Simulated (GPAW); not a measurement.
**Near-edge structure at the S K edge of MoS2 (R3m)**

How does the S K edge of MoS2 (R3m) move when the bonds are compressed or stretched?

Calculated with GPAW 26.7.0; X-ray absorption from dipole matrix elements to empty bands, plane-wave PAW PBE.

## Step 1: The starting structure

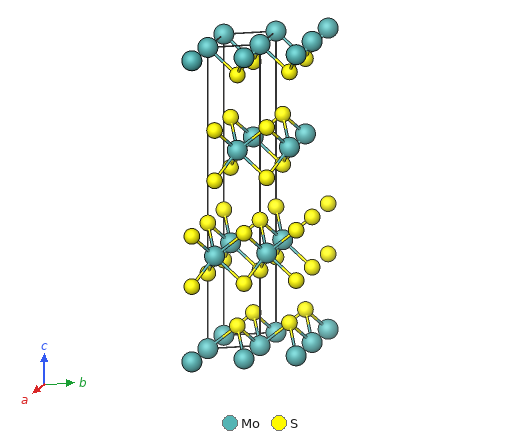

The starting structure, seen slightly off an axis (molybdenum teal, sulfur yellow). 2×2×1 cells are drawn. This picture shows the conventional cell, with its axes. Bonds to atoms that aren't drawn are left out. Some periodic images of atoms are drawn too.

## Step 2: The field without a hole

A plain self-consistent run shows whether there is a gap, which decides the set-up of the core-hole run.

The input, scf.py:

```python
import numpy as np
from ase import Atoms
from ase.parallel import parprint, paropen
from gpaw import GPAW, PW, FermiDirac, Mixer, MixerDif, setup_paths
from gpaw.test import gen
setup_paths.insert(0, '.')
gen('S', name='nch1s', xcname='PBE', corehole=(1, 0, 0), write_xml=True)
from gpaw.mpi import world
world.barrier()

atoms = Atoms('MoS2',
    cell=[[1.58, 0.91221343, 6.15],
     [-1.58, 0.91221343, 6.15],
     [0, -1.82442685, 6.15]],
    scaled_positions=[[0, 0, 0],
     [0.417, 0.417, 0.417],
     [0.25, 0.25, 0.25]],
    pbc=True)
atoms.calc = calc = GPAW(legacy_gpaw=True, mode=PW(430, force_complex_dtype=True), xc='PBE', setups={1: 'nch1s'},
    kpts={'size': (9, 9, 9), 'gamma': True}, occupations=FermiDirac(0.05),
    charge=0, mixer=Mixer(0.1, 5, 50), maxiter=150,
    convergence={'density': 0.0001, 'eigenstates': 1e-6}, txt='scf.txt')
energy = atoms.get_potential_energy() + calc.get_reference_energy()
ef = calc.get_fermi_level()
out = dict(energy=energy, fermi=ef, forces=atoms.get_forces().tolist())
parprint(f'all-electron energy {energy:.4f} eV, Fermi level {ef:.4f} eV')
ev = np.array([[calc.get_eigenvalues(k, s) for k in range(len(calc.get_ibz_k_points()))] for s in range(calc.get_number_of_spins())])
out['homo'], out['lumo'], out['counts'] = ev[ev < ef].max(), ev[ev > ef].min(), sorted(set((ev < ef).sum((0, 2)).tolist()))
out['filled'] = (ev[:, 0] < ef).sum(1).tolist()
import json
with paropen('out.json', 'w') as f:
    json.dump(out, f)
```

On the command line:

```sh
OMP_NUM_THREADS=1 mpirun -n 4 gpaw python scf.py
```

Numbers of over 12 decimals in the logs are rounded to 6 here.

Log:

```text
Input parameters:
  convergence: {density: 0.0001,
                eigenstates: 1e-06}
  kpts: {gamma: True,
         size: (9, 9, 9)}
  maxiter: 150
  mixer: {backend: pulay,
          beta: 0.1,
          method: separate,
          nmaxold: 5,
          weight: 50}
  mode: {ecut: 430.0,
         force_complex_dtype: True,
         name: pw}
  occupations: {fixmagmom: False,
                name: fermi-dirac,
                width: 0.05}
  setups: {1: nch1s}
  xc: PBE

Initialize ...

[... PAW data sets ...]

Reference energy: -131849.312728  # eV

Spin-paired calculation

[... convergence settings ...]
Symmetries present (total): 2
  [... symmetry matrices ...]

729 k-points: 9 x 9 x 9 Monkhorst-Pack grid
205 k-points in the irreducible part of the Brillouin zone
       k-points in crystal coordinates                weights
   0:     0.00000000    0.00000000    0.00000000          1/729
   1:     0.00000000    0.00000000    0.11111111          2/729
   2:     0.00000000    0.00000000    0.22222222          2/729
   3:     0.00000000    0.00000000    0.33333333          2/729
   4:     0.00000000    0.00000000    0.44444444          2/729
   5:     0.11111111   -0.11111111    0.00000000          2/729
   6:     0.11111111   -0.11111111    0.11111111          4/729
   7:     0.11111111   -0.11111111    0.22222222          4/729
   8:     0.11111111   -0.11111111    0.33333333          4/729
   9:     0.11111111   -0.11111111    0.44444444          4/729
          ...
 204:     0.44444444    0.44444444    0.44444444          2/729

Wave functions: Plane wave expansion
  Cutoff energy: 430.000 eV
  Number of coefficients (min, max): 1065, 1095
  Pulay-stress correction: 0.000000 eV/Ang^3 (de/decut=0.000000)
  Using FFTW library
  Wavefunction extrapolation:
    Improved wavefunction reuse through dual PAW basis

Occupation numbers: Fermi-Dirac:
  width: 0.0500  # eV

Eigensolver
   Davidson(niter=2)

Densities:
  Coarse grid: 32*32*32 grid
  Fine grid: 64*64*64 grid
  Total Charge: 0.000000

Density mixing:
  Method: separate
  Backend: pulay
  Linear mixing parameter: 0.1
  old densities: 5
  Width of damping distribution: 1.1
  Damping of long wavelength oscillations: 50

[... Hamiltonian set-up ...]
Number of atoms: 3
Number of atomic orbitals: 21
Number of bands in calculation: 20
Number of valence electrons: 26
Bands to converge: occupied

... initialized

Initializing position-dependent things.

Density initialized from atomic densities
Creating initial wave functions:
  20 bands from LCAO basis set

       S

       S

       Mo

Atomic positions and initial magnetic moments

Positions:
   0 Mo     0.000000    0.000000    0.000000    ( 0.0000,  0.0000,  0.0000)
   1 S      0.000000    0.000000    7.693650    ( 0.0000,  0.0000,  0.0000)
   2 S      0.000000    0.000000    4.612500    ( 0.0000,  0.0000,  0.0000)

Unit cell:
           periodic     x           y           z      points  spacing
  1. axis:    yes    1.580000    0.912213    6.150000    32     0.0846
  2. axis:    yes   -1.580000    0.912213    6.150000    32     0.0846
  3. axis:    yes    0.000000   -1.824427    6.150000    32     0.0846

  Lengths:   6.414907   6.414907   6.414907
  Angles:   28.517500  28.517500  28.517500

Effective grid spacing dv^(1/3) = 0.1175

iter:   1   -23.530393
iter:   2   -22.714511   -0.84  -1.12
iter:   3   -22.191505   -1.27  -1.24
iter:   4   -22.092491   -2.00  -1.38
iter:   5   -22.113527   -1.43  -1.53
iter:   6   -22.031415   -2.35  -1.79
iter:   7   -22.029010   -3.14  -2.48
iter:   8   -22.029930c  -3.82  -2.82
iter:   9   -22.028820c  -3.84  -2.75
iter:  10   -22.028799c  -5.59  -3.49
iter:  11   -22.028799c  -6.53c -3.58
iter:  12   -22.028803c  -6.18c -3.67
iter:  13   -22.028806c  -5.83  -3.89
iter:  14   -22.028808c  -5.65  -3.86
iter:  15   -22.028801c  -6.38c -3.86
iter:  16   -22.028801c  -7.15c -4.42c

Converged after 16 iterations.

Dipole moment: (0.000000, -0.000000, -17.073139) |e|*Ang

Energy contributions relative to reference atoms: (reference = -131849.312728)

Kinetic:         +3.328215
Potential:       -8.601212
External:        +0.000000
XC:             -16.559752
Entropy (-ST):   -0.000002
Local:           -0.196051
SIC:             +0.000000
--------------------------
Free energy:    -22.028802
Extrapolated:   -22.028801

Showing only first 2 kpts
 Kpt  Band  Eigenvalues  Occupancy
  0    11      7.07992    2.00000
  0    12      7.17473    2.00000
  0    13     10.35812    0.00000
  0    14     10.35812    0.00000

  1    11      7.07918    2.00000
  1    12      7.33741    2.00000
  1    13     10.20274    0.00000
  1    14     10.30094    0.00000

Fermi level: 8.73500

Gap: 0.923 eV
Transition (v -> c):
  (s=0, k=204, n=12, [0.44, 0.44, 0.44]) -> (s=0, k=147, n=13, [0.44, -0.22, 0.11])
Direct/indirect transitions are different
Direct gap: 1.692 eV
Transition at: (s=0, k=33, n=12, [0.22, -0.11, -0.44])

Forces in eV/Ang:
  0 Mo    0.00000   -0.00000    0.08728
  1 S     0.00000    0.00000    0.43399
  2 S     0.00000    0.00000   -0.52084
Scalar-relativistic atomic PBE calculation for S (Sulfur, Z=16)
Core hole in 1s state (1s occupation: 2.0)
450 radial gridpoints.
|------------------------------------------------|
|------------------------------------------------|
[... the atom generator's iteration count ...]

Energy contributions:
-------------------------
Kinetic:     +400.475044
XC:           -25.464799
Potential:   -774.020431
-------------------------
Total:       -399.010186

state      eigenvalue         ekin         rmax
-----------------------------------------------
1s^2.0 :   -88.400017   122.217219        0.063
2s^2.0 :    -7.779192    18.562705        0.388
2p^6.0 :    -5.751522    17.633089        0.326
3s^2.0 :    -0.634076     2.729428        1.412
3p^4.0 :    -0.257545     1.914451        1.605
-----------------------------------------------
(units: Bohr and Hartree)

Generating PAW setup
Kinetic energy of the core from tauc = 388.453022
Cutoffs:
rc(s)=1.840
rc(p)=1.850
rc(d)=1.700
rc(vbar)=1.720
rc(comp)=1.430
rc(nct)=1.850

Kinetic energy of the core states: 387.358382
Charge: 0.0
Core electrons: 10.0
Valence electrons: 6.0
Pseudo-core charge: 0.058697
Shape function alpha=4.890
Pseudo-electron charge 6.443685
state    eigenvalue         norm
--------------------------------
3s(2) :    -0.634076     1.192540
*s    :     0.365924
3p(4) :    -0.257545     0.999977
*p    :     0.742455
*d    :     0.000000
--------------------------------

Diagonalizing with gridspacing h=0.050

state   all-electron     PAW
-------------------------------
3s:      -0.634076    -0.634693
3p:      -0.257545    -0.257957
*d:                    0.042231
*f:                    0.074234
-------------------------------
all-electron energy -131871.3415 eV, Fermi level 8.7350 eV
```

Wall time 31 s (4 MPI ranks of INTEL XEON PLATINUM 8581C at 2.30GHz (Emerald Rapids), shared host); peak memory 0.26 GiB.

The mesh shows a gap of 0.92 eV, so the hole is first treated in a charged cell, without the excited electron.

## Step 3: Supercell without a hole, the energy reference

The photon energy needs a difference of total energies, so the cell and mesh of the coming hole run are first run without a hole.

Edit scf.py of step 2 so:

```diff
@@ -10,12 +10,18 @@
 
-atoms = Atoms('MoS2',
-    cell=[[1.58, 0.91221343, 6.15],
-     [-1.58, 0.91221343, 6.15],
-     [0, -1.82442685, 6.15]],
+atoms = Atoms('Mo3S6',
+    cell=[[0, 5.47328055, 0],
+     [4.74, 2.73664028, 0],
+     [-1.58, -0.91221343, -6.15]],
     scaled_positions=[[0, 0, 0],
-     [0.417, 0.417, 0.417],
-     [0.25, 0.25, 0.25]],
+     [0.33333333, 0.33333333, 0],
+     [0.66666667, 0.66666667, 0],
+     [0, 0.583, 0.749],
+     [0.33333333, 0.91633333, 0.749],
+     [0.66666667, 0.24966667, 0.749],
+     [0, 0.75, 0.25],
+     [0.33333333, 0.08333333, 0.25],
+     [0.66666667, 0.41666667, 0.25]],
     pbc=True)
-atoms.calc = calc = GPAW(legacy_gpaw=True, mode=PW(430, force_complex_dtype=True), xc='PBE', setups={1: 'nch1s'},
-    kpts={'size': (9, 9, 9), 'gamma': True}, occupations=FermiDirac(0.05),
+atoms.calc = calc = GPAW(legacy_gpaw=True, mode=PW(430, force_complex_dtype=True), xc='PBE', setups={3: 'nch1s'},
+    kpts={'size': (4, 4, 3), 'gamma': True}, occupations=FermiDirac(0.02),
     charge=0, mixer=Mixer(0.1, 5, 50), maxiter=150,
```

Log:

```text
Input parameters:
  convergence: {density: 0.0001,
                eigenstates: 1e-06}
  kpts: {gamma: True,
         size: (4, 4, 3)}
  maxiter: 150
  mixer: {backend: pulay,
          beta: 0.1,
          method: separate,
          nmaxold: 5,
          weight: 50}
  mode: {ecut: 430.0,
         force_complex_dtype: True,
         name: pw}
  occupations: {fixmagmom: False,
                name: fermi-dirac,
[...]
3s(2) :    -0.634076     1.192540
*s    :     0.365924
3p(4) :    -0.257545     0.999977
*p    :     0.742455
*d    :     0.000000
--------------------------------

Diagonalizing with gridspacing h=0.050

state   all-electron     PAW
-------------------------------
3s:      -0.634076    -0.634693
3p:      -0.257545    -0.257957
*d:                    0.042231
*f:                    0.074234
-------------------------------
all-electron energy -395614.0198 eV, Fermi level 8.6409 eV
[key lines of the parts left out:]
Converged after 16 iterations.
Dipole moment: (-0.017553, -0.010135, 0.016301) |e|*Ang
Free energy:    -66.082225
Fermi level: 8.64087
```

Elapsed: 20 s, on 4 MPI ranks; peak memory 0.25 GiB.

Reference energy: -395614.020 eV with the cores included.

(Part 1 of 4 ends here.)

[Banner, clock and machine lines of the logs are left out without a mark of their own.]

[Logs are printed without paths, hosts, clocks, repeated set-up lines and the standing remarks that a program may print on its own settings, such as how far it seeks lower states.]

[Hosts, paths, dates, database ids (printed as entryN), source tags and the programs' standing remarks are cut or masked in the printed files.]

[Lists of maxima count a maximum above −3 eV only where it reaches 4 % of the highest in the window and stands out from its surroundings by 2 % of it (1.5 % where it reaches 55 %); shoulders and weaker maxima are passed over, and of the rest the first, up to two pre-edge ones and the few strongest are named.]
